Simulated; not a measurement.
# Bands of MoSe₂ along high-symmetry lines, by element

Two layers of MoSe₂, with a = 3.288 Å in the plane. Calculated with the PBE functional and spin–orbit coupling (a plane-wave cutoff of 650 eV and 12 × 12 × 1 k-points). The size of the dots shows how much of each state lies on each element, as shares of the weight projected on atoms.

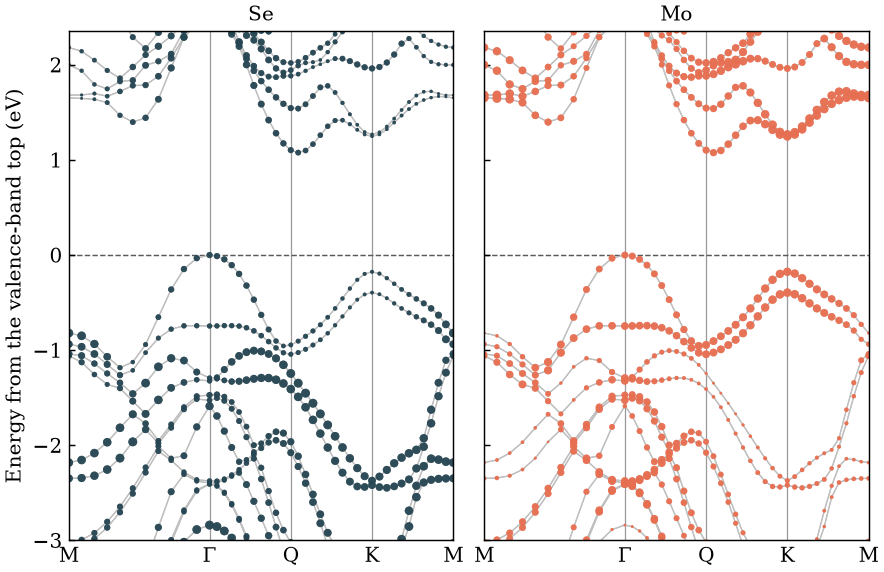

At the valence-band top, at Γ, 55 % of the weight lies on Mo and 45 % on Se. At the conduction-band bottom, between Q and K (about 9 % of the way from Q), 61 % of the weight lies on Mo and 39 % on Se. On the lines shown, the highest filled state is at Γ, the lowest empty one between Q and K (about 9 % of the way from Q). That makes an indirect gap of 1.08 eV. Vertical transitions start at 1.42 eV, at K. Gaps from PBE tend to fall short of measured ones, often by a third or more.

Cost of the run (SCF and bands, PBE+D3(BJ), spin-orbit, MoSe2, 6 atoms, k-mesh 12×12×1, cutoff 650 eV): 6.3 min of wall time on 4 threads of Intel Xeon at 2.50GHz (Skylake/Cascade Lake), shared host.
